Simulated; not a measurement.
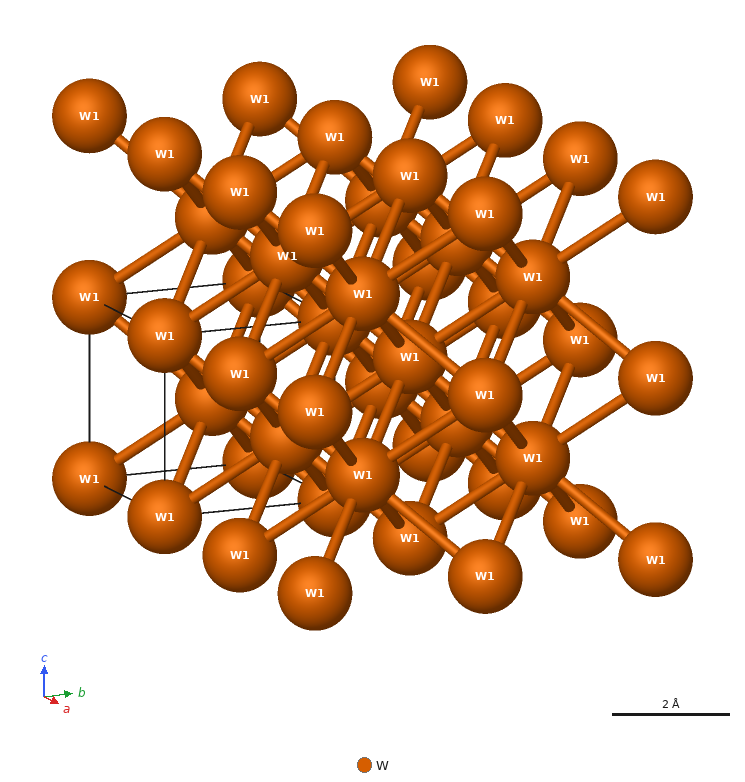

The input geometry (ball-and-stick view of the cell 2 times as large as that of the calculation, set on its symmetry axes, repeated 3 × 2 × 2, seen slightly off an axis; atoms are numbered from 1 in the order of the input). An atom can appear more than once, as a periodic image.

**Geometry relaxation of W**

The run: geometry relaxation of W (1 atom in the cell). Method and program: DFT r2SCAN, scalar-relativistic, plane waves, PAW, no spin polarisation.

The structure was made by swapping elements on the sites of another compound; it need not be a known phase. It belongs to a series of runs on one base structure; here: Ta -> W on all its sites, cell and atoms relaxed. Figures and captions count atoms from 1; the log counts them from 0 in places.

### The input
```yaml
crystal:
  lattice:
    - [-1.5978757477, 1.5978757477, 1.5978757477]
    - [1.5978757477, -1.5978757477, 1.5978757477]
    - [1.5978757477, 1.5978757477, -1.5978757477]
  atoms:
    - { symbol: W, position: [0.0, 0.0, 0.0] }
basis:
  ecutwfc: 500
kpoints:
  mp_grid: { grid: [18, 18, 18] }
hamiltonian:
  xc: r2scan
scf:
  occupations: { method: gaussian, width: 0.1 }
output:
  forces: true
  stress: true
  eigenvalues: true
relax:
  adjacent_minimum: "off"
  f_tol: 0.01
  max_steps: 60
  cell: { stress_tol: 0.1 }
```

Run on 1 thread of Intel Xeon @ 2.70GHz, 189 GiB of memory available, shared host.

Launched with:
```bash
dft run input.yaml --threads 1 --pin off --max-ram 2560MiB --backend cpu --events-out ev --progress --plain --runs-dir out
```

### What the program printed
```
Engine: dft, x86_64-unknown-linux-gnu
Pseudopotentials: kind: paw
Pseudopotential: W, paw, valence charge 14, recommended cutoff 500 eV (meta_gga), W.paw
Functional definition: r2SCAN
  parameter k0 = 0.174
  parameter k1 = 0.065
  parameter a1 = 4.9479
  exchange = r2scan_x(k0 = k0, k1 = k1, a1 = a1)
  correlation = r2scan_c
Crystal: 1 atoms, lattice volume = 16.319 Å³
Basis set: ecut = 500 eV, 381 PW (Γ), exchange–correlation on 96×96×96 points (64 copies of the dense FFT grid, shifted against one another)
Bands: 11, of which v1, the nominal top of the filled ones, is band 7 counted from 1 (6 counted from 0)
Symmetry: 48 space group operations
Space group: Im-3m (ITA 229), of the structure as read, at distance tolerance 2.5e-5 Å
k-points: 195 of 5832
Non-local potential: W, projectors of the file, l = 0: 3, l = 1: 2, l = 2: 2, l = 3: 1
PAW form: soft (Blöchl's): semilocal exchange-correlation on the pseudo side does not see the compensation charge
PAW frozen core: W, regenerated for the run's functional (the file was generated under x = pbe(κ = 0.804, μ = 0.2195149727645171), c = pbe(β = 0.06672455060314922))
PAW one-centre angular grid: W, 590 points (default); XC on 160 Gauss nodes
Initial density: superposition of atomic densities (neutral atoms: chi_scale 0, normalization atom), corrected by the library's trained network
Initial wavefunctions: pseudopotential atomic-orbital guess
Functional: x = r2scan, c = r2scan; τ floored in thin density (d = 2e-4 eV/Å³)
SCF iter   1: F=—  HF=-10397.269280 eV  |F-HF|=—  |Δ(HF+E_count)|=         —  Δρ=6.37e-3  dr2=2.20e-3  dr2_τ=4.84e-2  ethr=1.77e-3  ⟨swp⟩=5.0  Hψ=12561  notcnv=0
preconditioner: auto → none  [metal: Δε(μ)=0.033 eV  Ē_g=9.246 eV  σ=0.100 eV  W_gap=0.19  n_scr=0 (ndim 8)  ℏωp=22.5 eV  f_vac=0.000  D(μ)=0.75/eV (n_scr^D=12)]
SCF iter   2: F=—  HF=-10397.283791 eV  |F-HF|=—  |Δ(HF+E_count)|=   1.45e-2  Δρ=3.64e-3  dr2=4.78e-4  dr2_τ=1.16e-4  ethr=1.57e-5  ⟨swp⟩=2.8  Hψ=5103  notcnv=0
SCF iter   3: F=—  HF=-10397.284404 eV  |F-HF|=—  |Δ(HF+E_count)|=   6.13e-4  Δρ=8.78e-4  dr2=2.97e-5  dr2_τ=1.62e-5  ethr=3.42e-6  ⟨swp⟩=2.5  Hψ=3186  notcnv=0
SCF iter   4: F=—  HF=-10397.284435 eV  |F-HF|=—  |Δ(HF+E_count)|=   3.15e-5  Δρ=4.73e-5  dr2=9.48e-8  dr2_τ=1.38e-7  ethr=2.12e-7  ⟨swp⟩=2.9  Hψ=3400  notcnv=0
iter 5 did not close the SCF: its close was put off for the readings that it lacked (scf_convergence_deferred on its scf_iter line)
SCF iter   5: F=-10397.284435 eV  HF=-10397.284435 eV  |F-HF|=1.06e-8  |Δ(HF+E_count)|=   1.13e-8  Δρ=1.07e-5  dr2=4.68e-9  dr2_τ=2.98e-9  ethr=6.77e-10  ⟨swp⟩=2.7  Hψ=3511  notcnv=0
SCF iter   6: F=-10397.284435 eV  HF=-10397.284435 eV  |F-HF|=4.15e-10  |Δ(HF+E_count)|=   1.17e-8  Δρ=2.68e-6  dr2=3.45e-10  dr2_τ=1.32e-10  ethr=3.34e-11  ⟨swp⟩=2.3  Hψ=7623  notcnv=0
SCF 1 converged in 6 iterations: F = -10397.284435 eV  dr2 = 3.45e-10
  greatest PAW one-centre occupation: 0.999 electrons in one spin orbital (limit 2), on the W atom at site 0 (counted from 0), in its partial waves of l = 0
relax step   1: F+E_penalty+E_count = -10397.28443516 eV  Δ(F+E_penalty+E_count) = +0.000e0 eV  max|allowed force component| = 0.000e0 eV/Å  Δτ_max = 0.0000 Å  P = -7.760 GPa  Ω = 16.319 Å³  (6 SCF iters, dr2 threshold 1.00e-7 eV, accepted)
Crystal: 1 atoms, lattice volume = 14.689 Å³
Basis set: ecut = 500 eV, 369 PW (Γ), exchange–correlation on 96×96×96 points (64 copies of the dense FFT grid, shifted against one another)
Initial density: handed on by an earlier stage of this run
Initial wavefunctions: those handed on with the density
iter 1 solved again at ethr=7.23e-6 eV; its pass at ethr=3.10e-3 eV (dr2=1.01e-3 eV) is discarded
SCF iter   1: F=—  HF=-10397.020097 eV  |F-HF|=—  |Δ(HF+E_count)|=         —  Δρ=3.96e-3  dr2=1.02e-3  dr2_τ=2.17e-1  ethr=7.23e-6  ⟨swp⟩=1.7  Hψ=17054  notcnv=0
preconditioner: auto → none  [metal: Δε(μ)=0.039 eV  Ē_g=10.307 eV  σ=0.100 eV  W_gap=0.22  n_scr=0 (ndim 8)  ℏωp=23.7 eV  f_vac=0.000  D(μ)=0.67/eV (n_scr^D=0)]
SCF iter   2: F=—  HF=-10397.187996 eV  |F-HF|=—  |Δ(HF+E_count)|=   1.68e-1  Δρ=2.58e-3  dr2=2.83e-4  dr2_τ=1.59e-4  ethr=7.23e-6  ⟨swp⟩=3.1  Hψ=4737  notcnv=0
SCF iter   3: F=—  HF=-10397.188665 eV  |F-HF|=—  |Δ(HF+E_count)|=   6.68e-4  Δρ=1.39e-3  dr2=7.56e-5  dr2_τ=2.90e-5  ethr=2.02e-6  ⟨swp⟩=2.9  Hψ=3653  notcnv=0
SCF iter   4: F=—  HF=-10397.188833 eV  |F-HF|=—  |Δ(HF+E_count)|=   1.68e-4  Δρ=7.12e-5  dr2=2.79e-7  dr2_τ=2.59e-7  ethr=5.40e-7  ⟨swp⟩=2.0  Hψ=3498  notcnv=0
SCF iter   5: F=-10397.188833 eV  HF=-10397.188833 eV  |F-HF|=2.01e-8  |Δ(HF+E_count)|=   5.59e-7  Δρ=1.53e-5  dr2=9.44e-9  dr2_τ=6.30e-9  ethr=7.14e-10  ⟨swp⟩=6.9  Hψ=11160  notcnv=0
SCF 2 converged in 5 iterations: F = -10397.188833 eV  dr2 = 9.44e-9
relax step   2: F+E_penalty+E_count = -10397.18883322 eV  Δ(F+E_penalty+E_count) = +9.560e-2 eV  max|allowed force component| = 0.000e0 eV/Å  Δτ_max = 0.0000 Å  P = +30.228 GPa  Ω = 14.689 Å³  energy of the carried Pulay correction = +9.178e-4 eV  (5 SCF iters, dr2 threshold 1.00e-7 eV, rejected (line search))
Crystal: 1 atoms, lattice volume = 15.957 Å³
iter 1 solved again at ethr=2.39e-6 eV; its pass at ethr=3.10e-3 eV (dr2=3.34e-4 eV) is discarded
SCF iter   1: F=—  HF=-10397.141945 eV  |F-HF|=—  |Δ(HF+E_count)|=         —  Δρ=2.56e-3  dr2=3.21e-4  dr2_τ=1.47e-1  ethr=2.39e-6  ⟨swp⟩=1.8  Hψ=16664  notcnv=0
preconditioner: auto → none  [metal: Δε(μ)=0.007 eV  Ē_g=9.415 eV  σ=0.100 eV  W_gap=0.04  n_scr=0 (ndim 8)  ℏωp=22.8 eV  f_vac=0.000  D(μ)=0.76/eV (n_scr^D=12)]
SCF iter   2: F=—  HF=-10397.294290 eV  |F-HF|=—  |Δ(HF+E_count)|=   1.52e-1  Δρ=2.28e-3  dr2=2.52e-4  dr2_τ=7.91e-5  ethr=2.29e-6  ⟨swp⟩=3.1  Hψ=4865  notcnv=0
SCF iter   3: F=—  HF=-10397.294698 eV  |F-HF|=—  |Δ(HF+E_count)|=   4.07e-4  Δρ=7.69e-4  dr2=2.97e-5  dr2_τ=1.08e-5  ethr=1.80e-6  ⟨swp⟩=2.1  Hψ=3487  notcnv=0
SCF iter   4: F=—  HF=-10397.294748 eV  |F-HF|=—  |Δ(HF+E_count)|=   5.06e-5  Δρ=2.92e-4  dr2=5.86e-6  dr2_τ=3.55e-6  ethr=2.12e-7  ⟨swp⟩=2.0  Hψ=3186  notcnv=0
SCF iter   5: F=—  HF=-10397.294751 eV  |F-HF|=—  |Δ(HF+E_count)|=   2.64e-6  Δρ=5.92e-5  dr2=2.14e-7  dr2_τ=5.82e-8  ethr=4.18e-8  ⟨swp⟩=2.9  Hψ=3536  notcnv=0
SCF iter   6: F=—  HF=-10397.294751 eV  |F-HF|=—  |Δ(HF+E_count)|=   2.37e-7  Δρ=2.21e-5  dr2=3.30e-8  dr2_τ=7.83e-9  ethr=1.53e-9  ⟨swp⟩=2.7  Hψ=3380  notcnv=0
SCF iter   7: F=—  HF=-10397.294751 eV  |F-HF|=—  |Δ(HF+E_count)|=   2.35e-8  Δρ=9.58e-6  dr2=6.38e-9  dr2_τ=1.65e-9  ethr=2.36e-10  ⟨swp⟩=2.2  Hψ=2729  notcnv=0
SCF iter   8: F=—  HF=-10397.294751 eV  |F-HF|=—  |Δ(HF+E_count)|=   4.81e-9  Δρ=2.53e-6  dr2=4.41e-10  dr2_τ=9.72e-11  ethr=4.56e-11  ⟨swp⟩=2.6  Hψ=3438  notcnv=0
SCF iter   9: F=-10397.294751 eV  HF=-10397.294751 eV  |F-HF|=0.00e0  |Δ(HF+E_count)|=  3.84e-10  Δρ=4.16e-7  dr2=1.19e-11  dr2_τ=2.82e-12  ethr=1.00e-12  ⟨swp⟩=3.1  Hψ=8406  notcnv=0
the search or the solves at the SCF's close seem to have found levels that the self-consistency loop had missed (the run counts 1). By its estimate they hold under 1e-12 electrons; where the run keeps them, the occupations were computed again with them
SCF 3 converged in 9 iterations: F = -10397.294751 eV  dr2 = 1.19e-11
relax step   3: F+E_penalty+E_count = -10397.29475098 eV  Δ(F+E_penalty+E_count) = -1.032e-2 eV  max|allowed force component| = 0.000e0 eV/Å  Δτ_max = 0.0000 Å  P = -1.065 GPa  Ω = 15.957 Å³  energy of the carried Pulay correction = +1.956e-4 eV  (9 SCF iters, accepted)
Crystal: 1 atoms, lattice volume = 15.903 Å³
iter 1 solved again at ethr=1.60e-8 eV; its pass at ethr=3.10e-3 eV (dr2=2.24e-6 eV) is discarded
SCF iter   1: F=—  HF=-10397.294730 eV  |F-HF|=—  |Δ(HF+E_count)|=         —  Δρ=1.18e-4  dr2=9.83e-7  dr2_τ=2.32e-4  ethr=1.60e-8  ⟨swp⟩=2.3  Hψ=14786  notcnv=0
preconditioner: auto → none  [metal: Δε(μ)=0.030 eV  Ē_g=9.506 eV  σ=0.100 eV  W_gap=0.17  n_scr=0 (ndim 8)  ℏωp=22.8 eV  f_vac=0.000  D(μ)=0.71/eV (n_scr^D=12)]
SCF iter   2: F=—  HF=-10397.294958 eV  |F-HF|=—  |Δ(HF+E_count)|=   2.29e-4  Δρ=8.48e-5  dr2=3.22e-7  dr2_τ=1.38e-7  ethr=7.02e-9  ⟨swp⟩=3.0  Hψ=3918  notcnv=0
SCF iter   3: F=-10397.294959 eV  HF=-10397.294959 eV  |F-HF|=1.64e-7  |Δ(HF+E_count)|=   7.21e-7  Δρ=4.35e-5  dr2=8.32e-8  dr2_τ=2.95e-8  ethr=7.14e-10  ⟨swp⟩=3.8  Hψ=10110  notcnv=0
SCF 4 converged in 3 iterations: F = -10397.294959 eV  dr2 = 8.32e-8
relax step   4: F+E_penalty+E_count = -10397.29495918 eV  Δ(F+E_penalty+E_count) = -2.082e-4 eV  max|allowed force component| = 0.000e0 eV/Å  Δτ_max = 0.0000 Å  P = +0.016 GPa  Ω = 15.903 Å³  energy of the carried Pulay correction = +2.253e-4 eV  (3 SCF iters, dr2 threshold 1.00e-7 eV, accepted)
Initial wavefunctions: pseudopotential atomic-orbital guess (no wavefunctions were taken with the density)
iter 1 solved again at ethr=1.64e-8 eV; its pass at ethr=3.10e-3 eV (dr2=2.29e-6 eV) is discarded
SCF iter   1: F=—  HF=-10397.294743 eV  |F-HF|=—  |Δ(HF+E_count)|=         —  Δρ=7.71e-5  dr2=1.41e-7  dr2_τ=1.58e-6  ethr=1.64e-8  ⟨swp⟩=3.3  Hψ=18384  notcnv=0
preconditioner: auto → none  [metal: Δε(μ)=0.030 eV  Ē_g=9.504 eV  σ=0.100 eV  W_gap=0.17  n_scr=0 (ndim 8)  ℏωp=22.8 eV  f_vac=0.000  D(μ)=0.71/eV (n_scr^D=12)]
SCF iter   2: F=—  HF=-10397.294745 eV  |F-HF|=—  |Δ(HF+E_count)|=   1.20e-6  Δρ=3.89e-5  dr2=3.90e-8  dr2_τ=4.79e-8  ethr=1.01e-9  ⟨swp⟩=2.4  Hψ=3544  notcnv=0
SCF iter   3: F=—  HF=-10397.294745 eV  |F-HF|=—  |Δ(HF+E_count)|=   9.75e-8  Δρ=2.58e-6  dr2=7.17e-10  dr2_τ=1.89e-10  ethr=2.78e-10  ⟨swp⟩=2.0  Hψ=3513  notcnv=0
SCF iter   4: F=—  HF=-10397.294745 eV  |F-HF|=—  |Δ(HF+E_count)|=  4.18e-11  Δρ=1.03e-6  dr2=4.16e-11  dr2_τ=7.53e-12  ethr=5.12e-12  ⟨swp⟩=2.6  Hψ=3340  notcnv=0
SCF iter   5: F=-10397.294745 eV  HF=-10397.294745 eV  |F-HF|=3.64e-12  |Δ(HF+E_count)|=  6.91e-11  Δρ=1.55e-7  dr2=2.24e-12  dr2_τ=1.02e-12  ethr=1.00e-12  ⟨swp⟩=5.2  Hψ=7278  notcnv=0
SCF 5 converged in 5 iterations: F = -10397.294745 eV  dr2 = 2.24e-12
relax step   5: F+E_penalty+E_count = -10397.29474462 eV  Δ(F+E_penalty+E_count) = +2.146e-4 eV  max|allowed force component| = 0.000e0 eV/Å  Δτ_max = 0.0000 Å  P = +0.004 GPa  Ω = 15.903 Å³  stress off target by 3.96e-3 GPa  SCF on the basis re-selected at this cell (its energy is not comparable with the rows above)  (5 SCF iters)
```

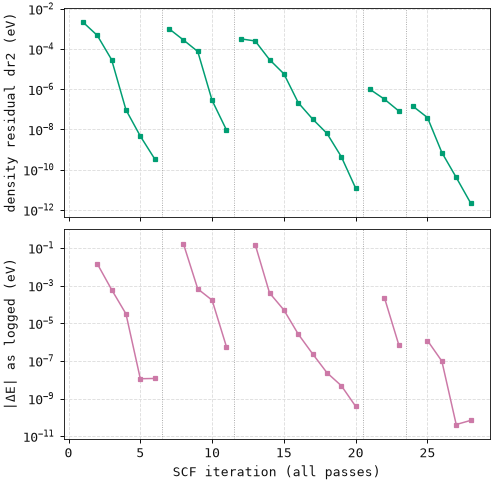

Convergence of the self-consistent field: density residual dr2 and size of the energy change against the SCF iteration. The dotted lines part the SCF passes of the relaxation: geometry steps, rejected trials and re-solves on a re-selected basis. The 5 passes take 3 to 9 iterations each, 28 in all.

```
basis re-selected at this cell: Δ(F+E_penalty+E_count) = +2.146e-4 eV, ΔP = -0.012 GPa vs the last step (what re-selecting the basis moved, of the pressure what is left beyond the Pulay correction that the steps carried, after the strain that the cell walked since its last selection, with what the two solves' SCF thresholds leave and, on support functions, any second-order correction that the steps lacked; it is no measure of the basis error at this ecutwfc). This SCF's stress stands 3.96e-3 GPa from its target on what of the cell is left free (relax.cell.stress_tol is 1.00e-1 GPa) and its largest allowed force component is 0.00e0 eV/Å (relax.f_tol is 1.00e-2 eV/Å): within both
SCF converged after 5 iterations
Free energy (F): -10397.294745 eV
Harris-Foulkes:  -10397.294745 eV  (|F-HF|=3.64e-12)
Internal energy: -10397.291209 eV  (E = F + TS)
E sigma→0 (E₀):  -10397.292977 eV
Entropy (-TS):   -0.003535 eV (-3.535 meV/atom)
Fermi energy:    22.379827 eV
--- Per-component energies (eV) ---
  E_band       = -97.005590
  E_kinetic    = 450.792000
  E_local      = -601.633767  (includes V_loc(G=0)·N_el)
  E_nonlocal   = 1.004142
  E_hartree    = 216.302684
  E_xc         = -249.146681
  E_vxc        = -260.029510  (∫ρ·V_xc dr)
  E_paw        = -8593.136590  (= ΣΔE_a)
  E_vpaw       = -133.156270  (= ΣTr[D̂ρ^β])
  E_aug_tail   = -0.000056  (compensation charges beyond the density's cutoff)
  E_vtau       = 13.412478  (kinetic-family band-sum trace: ∫τ·v_τ [+ j·A + Jᵃ·Aᵃ] dr)
  E_ewald      = -1620.884991
  E_core_change = -0.587949  (= ΣΔE_core)
  E_smearing   = -0.003535  (= −TS)
  E_closure    = -0.000000  (closes the sum)
  Σ components = -10397.294745   (vs F -10397.294745, Δ=0.00e0)
--- Forces (eV/Å), atoms counted from 1 ---
  atom   1  W     -0.00000000    -0.00000000    -0.00000000
  max |Σ_I F_I| component: 1.64e-32 eV/Å
--- Stress (GPa, compression-positive) ---
        0.003965      -0.000000       0.000000
        0.000000       0.003965       0.000000
       -0.000000       0.000000       0.003965
  P = ⅓ Tr σ = 0.0040 GPa (0.040 kbar)
--- Band table (eV; the first three rows and the last of 195) ---
  k-point 0: bands = ["-53.6443", "-16.5556", "-16.5556", "-16.5556", "12.2877", "21.1011", "21.1011", "21.1011", "24.9284", "24.9284", "37.5363"]
  k-point 1: bands = ["-53.6399", "-16.6001", "-16.5694", "-16.5558", "12.4440", "21.0054", "21.0794", "21.2510", "24.7711", "24.9282", "37.6687"]
  k-point 2: bands = ["-53.6273", "-16.7268", "-16.6088", "-16.5564", "12.8955", "20.7409", "20.9877", "21.6958", "24.4314", "24.9357", "37.9992"]
  k-point 194: bands = ["-53.3891", "-17.5054", "-17.5054", "-17.5054", "16.3958", "16.3958", "27.6900", "27.6900", "27.6900", "30.9229", "30.9229"]
--- Relaxed structure (4 steps of the walk, 3 accepted, 1 SCFs on fresh bases) ---
  F+E_penalty+E_count = -10397.29474462 eV   max|allowed force component| = 0.000e0 eV/Å   (the final SCF, on the basis selected at the relaxed cell)
  cell:  # Å, volume = 15.9029 Å³
    - [-1.5841838973751279, 1.5841838973751279, 1.5841838973751279]
    - [1.5841838973751279, -1.5841838973751279, 1.5841838973751279]
    - [1.5841838973751279, 1.5841838973751279, -1.5841838973751279]
  atoms:
    - { symbol: W, position: [0.0, 0.0, 0.0] }
```

### Trajectory as extended XYZ (Å, eV, eV/Å), 5 frames, from step=1 to step=5
```
1
Lattice="-1.5979 1.5979 1.5979 1.5979 -1.5979 1.5979 1.5979 1.5979 -1.5979" Properties=species:S:1:pos:R:3:forces:R:3 step=1 energy=-10397.28443 pressure_GPa=-7.76
W     0.0000    0.0000    0.0000    0.0000   0.0000   0.0000
1
Lattice="-1.5428 1.5428 1.5428 1.5428 -1.5428 1.5428 1.5428 1.5428 -1.5428" Properties=species:S:1:pos:R:3:forces:R:3 step=2 energy=-10397.18883 pressure_GPa=30.23 accepted=F
W     0.0000    0.0000    0.0000    0.0000   0.0000   0.0000
1
Lattice="-1.5860 1.5860 1.5860 1.5860 -1.5860 1.5860 1.5860 1.5860 -1.5860" Properties=species:S:1:pos:R:3:forces:R:3 step=3 energy=-10397.29475 pressure_GPa=-1.07
W     0.0000    0.0000    0.0000    0.0000   0.0000   0.0000
1
Lattice="-1.5842 1.5842 1.5842 1.5842 -1.5842 1.5842 1.5842 1.5842 -1.5842" Properties=species:S:1:pos:R:3:forces:R:3 step=4 energy=-10397.29496 pressure_GPa=0.02
W     0.0000    0.0000    0.0000    0.0000   0.0000   0.0000
1
Lattice="-1.5842 1.5842 1.5842 1.5842 -1.5842 1.5842 1.5842 1.5842 -1.5842" Properties=species:S:1:pos:R:3:forces:R:3 step=5 energy=-10397.29474 pressure_GPa=0.00
W     0.0000    0.0000    0.0000    0.0000   0.0000   0.0000
```

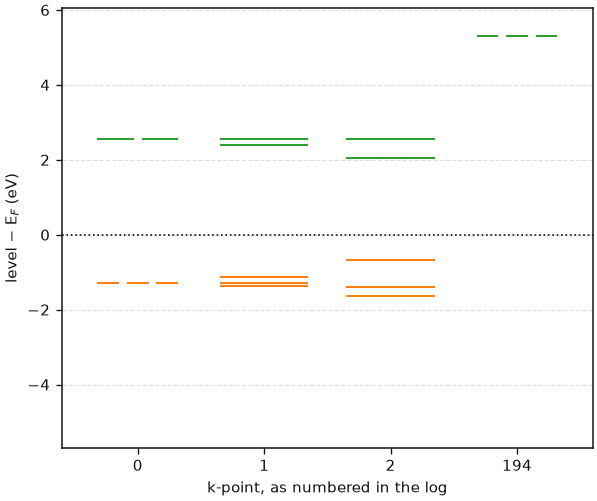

Kohn–Sham levels near the Fermi level (dotted) at the few k-points that the log prints; levels within 0.02 eV of each other stand side by side. The system is metallic on the full mesh.

### Results in brief

```csv
quantity,value
outcome,converged
space group (tolerance 0.01 Å),Im-3m (229)
electrons treated,14
free energy,−10397.2947 eV
Fermi energy,22.380 eV
gap on the k-point mesh,none (metallic)
pressure,0.00 GPa
final volume,15.90 Å³
largest force (length of the vector) at the end,under 0.001 eV/Å
final cell,"a = 2.744 Å, b = 2.744 Å, c = 2.744 Å, α = 109.47°, β = 109.47°, γ = 109.47°"
wall time,29 s
peak memory,0.42 GiB
```

### Notes

Spin–orbit coupling is left out, which matters for W.
